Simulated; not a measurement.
# Preparing HfO2 (P2_1/c) as a host crystal

Aim: the runs on the perfect crystal HfO2 (P2_1/c) that a defect calculation needs first.

Calculated with an electronic-structure code; plane-wave PAW DFT, PBEsol; relaxation of the host's cell and atoms; PAW set soft_1, in the first sound run; inputs show where later runs differ.

## 1. Set-up

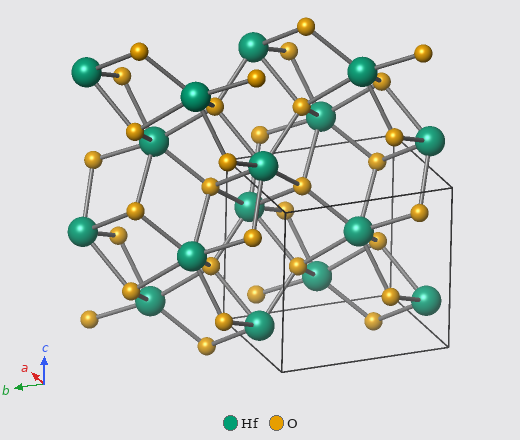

The cell as given, from a free direction (hafnium teal, oxygen orange). 1×2×2 cells are drawn.

## 2. Host cell relaxation

Lattice and positions are set free, within the symmetry that the program keeps.

The input, cell/input.yaml:

```yaml
crystal:
  lattice:
    - [5.094175, 0.0, 0.0]
    - [0.0, 5.1506447, 0.0]
    - [-0.876169, 0.0, 5.2029535]
  atoms:
    - { symbol: Hf, position: [0.27613578, 0.45806468, 0.70790733] }
    - { symbol: Hf, position: [0.72386422, 0.95806468, 0.79209267] }
    - { symbol: Hf, position: [0.72386422, 0.54193532, 0.29209267] }
    - { symbol: Hf, position: [0.27613578, 0.04193532, 0.20790733] }
    - { symbol: O, position: [0.44799782, 0.74252595, 0.97857799] }
    - { symbol: O, position: [0.55200218, 0.24252595, 0.52142201] }
    - { symbol: O, position: [0.55200218, 0.25747405, 0.02142201] }
    - { symbol: O, position: [0.44799782, 0.75747405, 0.47857799] }
    - { symbol: O, position: [0.06836078, 0.33075888, 0.34625278] }
    - { symbol: O, position: [0.93163922, 0.83075888, 0.15374722] }
    - { symbol: O, position: [0.93163922, 0.66924112, 0.65374722] }
    - { symbol: O, position: [0.06836078, 0.16924112, 0.84625278] }
basis:
  ecutwfc: 420
  xc_grid: 2
hamiltonian:
  xc: pbesol
  pseudopotentials: { kind: paw, paw: { folder: soft_1 }, xc_functional: pbe }
kpoints:
  mp_grid: { grid: [6, 6, 6] }
scf:
  occupations: { method: fixed }
  max_iter: 100
relax:
  f_tol: 0.005
  max_steps: 60
  cell: {}
output:
  forces: true
  stress: true
checkpoint:
  write: "../cell.run"
  compress: false
  write_wavefunctions: false
  write_every: 100000
```

The run is started by

```
> dft run input.yaml --threads 32 --pin off --max-ram 84787MiB --backend cuda --events-out ev --progress --plain --runs-dir out --max-vram 78GiB
```

Numbers of over 12 decimals in the logs are rounded to 6 here.

What it wrote:

```text
[... repeated set-up lines and file paths are left out, and long positions are rounded to six places ...]
Engine: dft, aarch64-unknown-linux-gnu
Pseudopotentials: kind: paw
Pseudopotential: Hf, paw, valence charge 26, recommended cutoff 420 eV (normal), soft_1/Hf.paw
Pseudopotential: O, paw, valence charge 6, recommended cutoff 420 eV (normal), soft_1/O.paw
Functional definition: PBEsol
  exchange = pbesol_x
  correlation = pbesol_c
[...]
Crystal: 12 atoms, lattice volume = 136.517 Å³
Basis set: ecut = 420 eV, 2677 PW (Γ), exchange–correlation on 72×72×72 points (8 copies of the dense FFT grid, shifted against one another)
Bands: 92, of which v1, the nominal top of the filled ones, is band 76 counted from 1 (75 counted from 0)
Symmetry: 4 space group operations
Space group: P21/c (ITA 14), of the structure as read, at distance tolerance 5.1e-5 Å
k-points: 80 of 216
Non-local potential: Hf, projectors of the file, l = 0: 3, l = 1: 2, l = 2: 2, l = 3: 3
Non-local potential: O, projectors of the file, l = 0: 2, l = 1: 2, l = 2: 1
PAW form: soft (Blöchl's): semilocal exchange-correlation on the pseudo side does not see the compensation charge
PAW frozen core: Hf, regenerated for the run's functional, and the local potential with it (the file was generated under x = pbe(κ = 0.804, μ = 0.219515), c = pbe(β = 0.066725))
PAW frozen core: O, regenerated for the run's functional, and the local potential with it (the file was generated under x = pbe(κ = 0.804, μ = 0.219515), c = pbe(β = 0.066725))
PAW one-centre angular grid: Hf, 590 points (default); XC on 64 Gauss nodes
PAW one-centre angular grid: O, 110 points (default); XC on 64 Gauss nodes
Initial density: superposition of atomic densities (chi_scale 0.1, normalization cell, long waves kept (reshape's long-wave potential 0.02 eV rms))
Initial wavefunctions: pseudopotential atomic-orbital guess
[...]
Functional: x = pbesol(κ = 0.804, μ = 0.123457), c = pbesol(β = 0.046)
SCF iter   1: F=—  HF=-66907.275760 eV  |Δ(HF+E_count)|=         —  Δρ=9.31e-2  dr2=9.67e0  Hψ=20270
preconditioner: auto → Resta (q_TF=auto, 2.778 Å⁻¹)  ε∞=4.9  [insulator: Δε(μ)=3.037 eV  Ē_g=19.246 eV  n_scr=48 (ndim 8)  ℏωp=38.1 eV  f_vac=0.007  ε∞_Penn≈4.9]
SCF iter   2: F=—  HF=-66905.036464 eV  |Δ(HF+E_count)|=    2.24e0  Δρ=4.19e-2  dr2=2.25e0  Hψ=14402
[...]
SCF iter  11: F=-66904.250994 eV  HF=-66904.250994 eV  |Δ(HF+E_count)|=   1.60e-7  Δρ=3.44e-6  dr2=1.66e-8  Hψ=30186
SCF 1 converged in 11 iterations: F = -66904.250994 eV  dr2 = 1.66e-8
  greatest PAW one-centre occupation: 0.999 electrons in one spin orbital (limit 2), on the Hf atom at site 2 (counted from 0), in its partial waves of l = 3
relax step   1: F+E_penalty+E_count = -66904.25099371 eV  Δ(F+E_penalty+E_count) = +0.000e0 eV  max|allowed force component| = 1.530e-1 eV/Å  Δτ_max = 0.0000 Å  P = +1.784 GPa  Ω = 136.517 Å³  (11 SCF iters, dr2 threshold 1.00e-7 eV, accepted)
[... the SCF cycles and remarks between the steps are left out from here to the last step ...]
relax step   2: F+E_penalty+E_count = -66904.25417457 eV  Δ(F+E_penalty+E_count) = -3.181e-3 eV  max|allowed force component| = 4.125e-2 eV/Å  Δτ_max = 0.0070 Å  P = -0.336 GPa  Ω = 137.526 Å³  energy of the carried Pulay correction = -3.512e-3 eV  (7 SCF iters, dr2 threshold 1.20e-6 eV, accepted)
relax step   3: F+E_penalty+E_count = -66904.25546800 eV  Δ(F+E_penalty+E_count) = -1.293e-3 eV  max|allowed force component| = 1.813e-2 eV/Å  Δτ_max = 0.0037 Å  P = -0.118 GPa  Ω = 137.425 Å³  energy of the carried Pulay correction = -3.160e-3 eV  (5 SCF iters, dr2 threshold 5.72e-7 eV, accepted)
relax step   4: F+E_penalty+E_count = -66904.25729935 eV  Δ(F+E_penalty+E_count) = -1.831e-3 eV  max|allowed force component| = 2.243e-2 eV/Å  Δτ_max = 0.0252 Å  P = -0.033 GPa  Ω = 137.239 Å³  energy of the carried Pulay correction = -2.517e-3 eV  (7 SCF iters, dr2 threshold 1.23e-7 eV, accepted)
relax step   5: F+E_penalty+E_count = -66904.25800266 eV  Δ(F+E_penalty+E_count) = -7.033e-4 eV  max|allowed force component| = 1.418e-2 eV/Å  Δτ_max = 0.0217 Å  P = -0.077 GPa  Ω = 137.121 Å³  energy of the carried Pulay correction = -2.105e-3 eV  (7 SCF iters, dr2 threshold 3.15e-8 eV, accepted)
relax step   6: F+E_penalty+E_count = -66904.25822769 eV  Δ(F+E_penalty+E_count) = -2.250e-4 eV  max|allowed force component| = 1.896e-3 eV/Å  Δτ_max = 0.0060 Å  P = +0.002 GPa  Ω = 137.124 Å³  energy of the carried Pulay correction = -2.117e-3 eV  (5 SCF iters, dr2 threshold 1.80e-7 eV, accepted)
[...]
iter 1 solved again at ethr=5.09e-8 eV; its pass at ethr=3.10e-3 eV (dr2=7.74e-5 eV) is discarded
SCF iter   1: F=—  HF=-66904.259370 eV  |Δ(HF+E_count)|=         —  Δρ=1.44e-4  dr2=9.42e-7  Hψ=44410
[...]
SCF iter   2: F=—  HF=-66904.260391 eV  |Δ(HF+E_count)|=   1.02e-3  Δρ=7.32e-5  dr2=2.93e-7  Hψ=12831
SCF iter   3: F=—  HF=-66904.260422 eV  |Δ(HF+E_count)|=   3.13e-5  Δρ=1.08e-5  dr2=4.44e-8  Hψ=10791
SCF iter   4: F=—  HF=-66904.260422 eV  |Δ(HF+E_count)|=   3.92e-7  Δρ=1.93e-6  dr2=3.10e-9  Hψ=11725
SCF iter   5: F=—  HF=-66904.260422 eV  |Δ(HF+E_count)|=   1.14e-8  Δρ=8.66e-7  dr2=1.05e-9  Hψ=12046
SCF iter   6: F=-66904.260422 eV  HF=-66904.260422 eV  |Δ(HF+E_count)|=   1.18e-9  Δρ=2.27e-7  dr2=4.09e-11  Hψ=42877
SCF 7 converged in 6 iterations: F = -66904.260422 eV  dr2 = 4.09e-11
relax step   7: F+E_penalty+E_count = -66904.26042247 eV  Δ(F+E_penalty+E_count) = -2.195e-3 eV  max|allowed force component| = 2.029e-3 eV/Å  Δτ_max = 0.0000 Å  P = +0.032 GPa  Ω = 137.124 Å³  stress off target by 4.59e-2 GPa  SCF on the basis re-selected at this cell (its energy is not comparable with the rows above)  (6 SCF iters)
basis re-selected at this cell: Δ(F+E_penalty+E_count) = -2.195e-3 eV, ΔP = +0.030 GPa vs the last step (what re-selecting the basis moved, of the pressure what is left beyond the Pulay correction that the steps carried, after the strain that the cell walked [...]
SCF converged after 6 iterations
Free energy (F): -66904.260422 eV
Harris-Foulkes:  -66904.260422 eV  (|F-HF|=5.82e-11)
Internal energy: -66904.260422 eV  (E = F + TS)
E sigma→0 (E₀):  -66904.260422 eV
Fermi energy:    12.995809 eV
--- Per-component energies (eV) ---
  E_band       = -157.874753
  E_kinetic    = 2971.047500
  E_local      = -29481.915057  (includes V_loc(G=0)·N_el)
  E_nonlocal   = 705.730848
  E_hartree    = 14002.751009
  E_xc         = -1623.480972
  E_vxc        = -1743.989867  (∫ρ·V_xc dr)
  E_paw        = -31573.299200  (= ΣΔE_a)
  E_vpaw       = -614.256213  (= ΣTr[D̂ρ^β])
  E_aug_tail   = 0.006528  (compensation charges beyond the density's cutoff)
  E_ewald      = -21910.387605
  E_core_change = 5.286528  (= ΣΔE_core)
  E_smearing   = -0.000000  (= −TS)
  E_closure    = -0.000000  (closes the sum)
  Σ components = -66904.260422   (vs F -66904.260422, Δ=0.00e0)
--- Forces (eV/Å), atoms counted from 1 ---
  atom   1  Hf     0.00005451     0.00202909    -0.00041263
  atom   2  Hf    -0.00005451     0.00202909     0.00041263
  atom   3  Hf    -0.00005451    -0.00202909     0.00041263
  atom   4  Hf     0.00005451    -0.00202909    -0.00041263
  atom   5  O     -0.00092667     0.00023483     0.00003403
  atom   6  O      0.00092667     0.00023483    -0.00003403
  [... 6 more lines of this table ...]
  max |Σ_I F_I| component: 0.00e0 eV/Å
--- Stress (GPa, compression-positive) ---
        0.027230       0.000000      -0.005374
        0.000000       0.045923       0.000000
       -0.005374       0.000000       0.022487
  P = ⅓ Tr σ = 0.0319 GPa (0.319 kbar)
--- Band table (eV; the first three rows and the last of 80) ---
  k-point 0: bands = ["-47.2754", "-47.2539", "-47.2506", "-47.2496", "-16.3935", "-16.3614", "-16.3377", "-16.1259", "-16.0641", [... rest cut ...]
  k-point 1: bands = ["-47.2738", "-47.2549", "-47.2506", "-47.2501", "-16.3752", "-16.3316", "-16.3237", "-16.1500", "-16.0829", [... rest cut ...]
--- Relaxed structure (6 steps of the walk, 6 accepted, 1 SCFs on fresh bases) ---
  F+E_penalty+E_count = -66904.26042247 eV   max|allowed force component| = 2.029e-3 eV/Å   (the final SCF, on the basis selected at the relaxed cell)
  cell:  # Å, volume = 137.1243 Å³
    - [5.096063, 0.0, -0.00164996]
    - [0.0, 5.177530, 0.0]
    - [-0.878179, 0.0, 5.197337]
  atoms:
    - { symbol: Hf, position: [0.277155, 0.457022, 0.708187] }
    - { symbol: Hf, position: [0.722845, 0.957022, 0.791813] }
    - { symbol: Hf, position: [0.722845, 0.542978, 0.291813] }
    - { symbol: Hf, position: [0.277155, 0.042978, 0.208187] }
    - { symbol: O, position: [0.447132, 0.741797, 0.980022] }
    - { symbol: O, position: [0.552868, 0.241797, 0.519978] }
  [... 6 more lines of this table ...]
```

It took 5.8 s on 1 × NVIDIA GB200 with 32 threads of Arm Neoverse V2, shared host; peak memory 0.97 GiB.

Step by step:

| step | energy less that of the first step (eV) | largest force component (eV/Å) | pressure (GPa) | volume (Å³) |
| --- | --- | --- | --- | --- |
| 1 | 0.0000 | 0.1530 | 1.78 | 136.52 |
| 2 | -0.0032 | 0.0412 | -0.34 | 137.53 |
| 3 | -0.0045 | 0.0181 | -0.12 | 137.42 |
| 4 | -0.0063 | 0.0224 | -0.03 | 137.24 |
| 5 | -0.0070 | 0.0142 | -0.08 | 137.12 |
| 6 | -0.0072 | 0.0019 | 0.00 | 137.12 |
| 7* | -0.0094 | 0.0020 | 0.03 | 137.12 |

Relaxation steps marked * repeat the geometry before them on a plane-wave basis chosen anew for their cell, so energy and pressure can jump there.

Forces are held to the 4 operations that the run works with; a distortion that breaks them can't arise in this run.

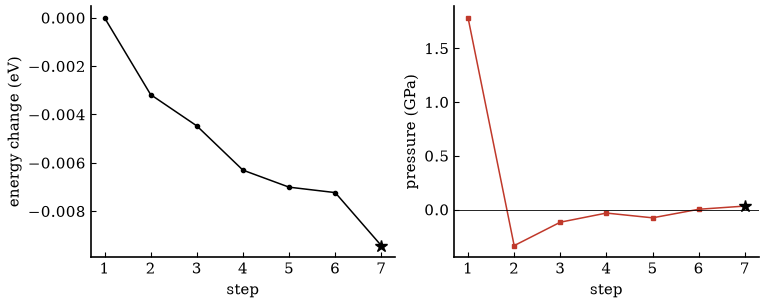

Energy and pressure along the relaxation. Stars mark steps on a basis chosen anew.

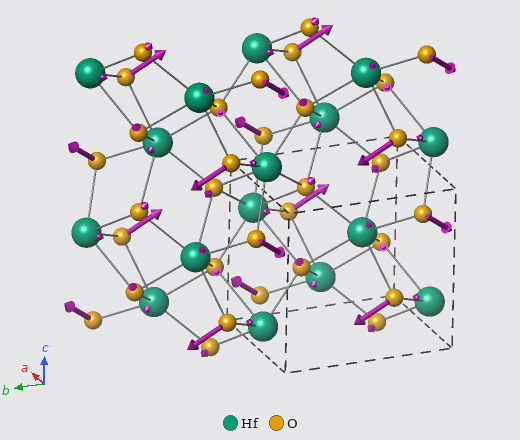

Displacements in the relaxation, exaggerated, measured against the changing cell; the longest in the cell stands for 0.05 Å. 1×2×2 cells are drawn.

```csv
cell as run,before,after,change
a (Å),5.094,5.096,+0.0 %
b (Å),5.151,5.178,+0.5 %
c (Å),5.276,5.271,-0.1 %
β (°),99.56,99.61,+0.1 %
volume (Å³/atom),11.38,11.43,+0.4 %
```

The atoms that moved most (Å, as changes of fractional coordinates times the final cell):

| atom | dx | dy | dz | length |
| --- | --- | --- | --- | --- |
| O10 | -0.020 | 0.035 | 0.028 | 0.049 |
| O9 | 0.020 | 0.035 | -0.028 | 0.049 |
| O12 | 0.020 | -0.035 | -0.028 | 0.049 |
| O11 | -0.020 | -0.035 | 0.028 | 0.049 |
| O8 | -0.006 | 0.004 | 0.007 | 0.010 |
| O5 | -0.006 | -0.004 | 0.007 | 0.010 |
| O7 | 0.006 | 0.004 | -0.007 | 0.010 |
| O6 | 0.006 | -0.004 | -0.007 | 0.010 |

Numbers from this step:

| Property | Result |
| --- | --- |
| pressure | 0.03188 GPa |

The relaxation ends with a largest force component of 0.0020 eV/Å and a pressure of 0.03 GPa.

## 3. Dielectric tensors of the host

The response to a uniform electric field gives the electronic dielectric tensor.

This step: plane-wave PAW DFPT, PBEsol; dielectric tensors, Born charges and zone-centre modes of the host; PAW set soft_1.

The input, eps/input.yaml:

```yaml
crystal:
  lattice:
    - [5.0960628966, 0.0, -0.0016499638]
    - [0.0, 5.1775298282, 0.0]
    - [-0.8781789037, 0.0, 5.197337419]
  atoms:
    - { symbol: Hf, position: [0.2771546146, 0.4570218243, 0.70818701] }
    - { symbol: Hf, position: [0.7228453854, 0.9570218243, 0.79181299] }
    - { symbol: Hf, position: [0.7228453854, 0.5429781757, 0.29181299] }
    - { symbol: Hf, position: [0.2771546146, 0.0429781757, 0.20818701] }
    - { symbol: O, position: [0.4471316577, 0.7417965525, 0.9800217198] }
    - { symbol: O, position: [0.5528683423, 0.2417965525, 0.5199782802] }
    - { symbol: O, position: [0.5528683423, 0.2582034475, 0.0199782802] }
    - { symbol: O, position: [0.4471316577, 0.7582034475, 0.4800217198] }
    - { symbol: O, position: [0.0712948959, 0.3374658308, 0.3407824699] }
    - { symbol: O, position: [0.9287051041, 0.8374658308, 0.1592175301] }
    - { symbol: O, position: [0.9287051041, 0.6625341692, 0.6592175301] }
    - { symbol: O, position: [0.0712948959, 0.1625341692, 0.8407824699] }
basis:
  ecutwfc: 420
hamiltonian:
  xc: pbesol
  pseudopotentials: { kind: paw, paw: { folder: soft_1 }, xc_functional: pbe }
kpoints:
  mp_grid: { grid: [5, 5, 5] }
scf:
  occupations: { method: fixed }
  max_iter: 100
phonons:
  method: dfpt
  dielectric: true
  rigid_motions: translations
```

What it wrote:

```text
[...]
Crystal: 12 atoms, lattice volume = 137.124 Å³
Basis set: ecut = 420 eV, 2689 PW (Γ), exchange–correlation on 72×72×72 points (8 copies of the dense FFT grid, shifted against one another)
Bands: 92, of which v1, the nominal top of the filled ones, is band 76 counted from 1 (75 counted from 0)
Symmetry: 4 space group operations
k-points: 63 of 125 (irreducible under 1 space group operation, time reversal used)
[...]
SCF iter   1: F=—  HF=-66907.277756 eV  |Δ(HF+E_count)|=         —  Δρ=9.33e-2  dr2=9.75e0  Hψ=16523
[...]
SCF iter   2: F=—  HF=-66905.030026 eV  |Δ(HF+E_count)|=    2.25e0  Δρ=4.16e-2  dr2=2.23e0  Hψ=11661
[...]
SCF iter  14: F=-66904.260385 eV  HF=-66904.260385 eV  |Δ(HF+E_count)|=  7.28e-11  Δρ=2.12e-7  dr2=4.36e-11  Hψ=42125
SCF 1 converged in 14 iterations: F = -66904.260385 eV  dr2 = 4.36e-11
[...]
the response reads at least the filled bands of the reference SCF and the lowest empty band at each k-point, and that SCF's band table does not vouch for those bands. The notice of the band table in this run's record says why
[...]
NSCF: frozen V_eff on 1 k-points
[...]
concurrent solve slots: 20 of 32 are kept, ahead of what memory takes: no pass of the eigensolver takes more rounds on 20
[...]
DFPT response loops at q = (0, 0, 0) (fractional): preconditioner auto → Resta (q_TF=auto, 2.776 Å⁻¹)  ε∞=3.9 (no band partly filled); β = 1.00, the filter's whole step (`scf.mixing.beta` (0.50) is not read by the response loops at its default; [...]
[...]
DFPT response loops at Γ: preconditioner auto → Resta (q_TF=auto, 2.776 Å⁻¹)  ε∞=3.9 (no band partly filled); β = 1.00, the filter's whole step (`scf.mixing.beta` (0.50) is not read by the response loops at its default; [...]
[...]
SCF 1 converged in 5 iterations: F = -66903.978632 eV  dr2 = 8.55e-8
[...]
SCF converged after 14 iterations
[...]
246.25      1             0.2715
        249.50      1             0.0000
        249.86      1            16.8962
        309.66      1            63.3040
        324.39      1             0.0000
        325.38      1             0.0000
        331.22      1            26.1867
        343.08      1            36.8957
        376.31      1             0.0000
        385.35      1            42.3848
        390.98      1             0.0000
        400.53      1            28.4731
        482.18      1             0.0000
        489.64      1            13.4309
        500.51      1             0.0000
        501.82      1            19.8667
        537.93      1             0.0000
        557.07      1             0.0000
        591.46      1            13.4933
        617.07      1             0.0000
        641.22      1             0.0456
        651.68      1             0.0000
        718.58      1            15.6007
        755.52      1             0.0000
  optical modes at Γ + LO–TO along q̂ = [1.0000, 0.0000, 0.0000]:
      ω (cm⁻¹)  modes    IR ((D/Å)²/amu)
        116.31      1             0.0000
        126.95      1             0.0000
        129.57      1             0.0373
        130.17      1             0.0000
        143.74      1             0.0000
        162.96      1             0.0000
        179.02      1             0.8567
        238.21      1             0.0000
        244.96      1             5.4518
        246.95      1             1.3765
        249.50      1             0.0000
        249.86      1            16.8962
        324.39      1             0.0000
        325.38      1             0.0000
        331.04      1            22.1609
        343.08      1            36.8957
[...]
optical modes at Γ + LO–TO along q̂ = [0.0000, 1.0000, 0.0000]:
      ω (cm⁻¹)  modes    IR ((D/Å)²/amu)
[...]
optical modes at Γ + LO–TO along q̂ = [0.0000, 0.0000, 1.0000]:
      ω (cm⁻¹)  modes    IR ((D/Å)²/amu)
[...]
489.64      1            13.4309
        495.90      1            19.6809
        500.51      1             0.0000
        537.93      1             0.0000
        557.07      1             0.0000
        591.46      1            13.4933
        617.07      1             0.0000
        632.38      1            77.0506
        641.22      1             0.0456
        651.68      1             0.0000
        720.98      1            18.0889
        755.52      1             0.0000
```

Elapsed: 23 s, on 1 × NVIDIA GB200 with 32 threads; peak memory 4.2 GiB.

Electronic dielectric tensor:

```
5.04 0.00 0.14
0.00 5.07 0.00
0.14 0.00 4.75
```

Static dielectric tensor:

```
20.65  0.00  1.35
 0.00 18.84  0.00
 1.35  0.00 15.26
```

The principal values of the electronic dielectric tensor are 4.69, 5.07 and 5.10. The principal values of the static dielectric tensor are 14.94, 18.84 and 20.97.

(Continued in part 2 of 2.)

[Logs are printed without paths, hosts, clocks, repeated set-up lines and the standing remarks that a program may print on its own settings, such as how far it seeks lower states.]

[Hosts, paths, dates, database ids (printed as entryN), source tags and the programs' standing remarks are cut or masked in the printed files.]

[Runs of the host that timed out are not shown.]

[For some hosts the program warned that the k-mesh of the response run may be too coarse for force constants and the static dielectric constant; such warnings are not always shown.]
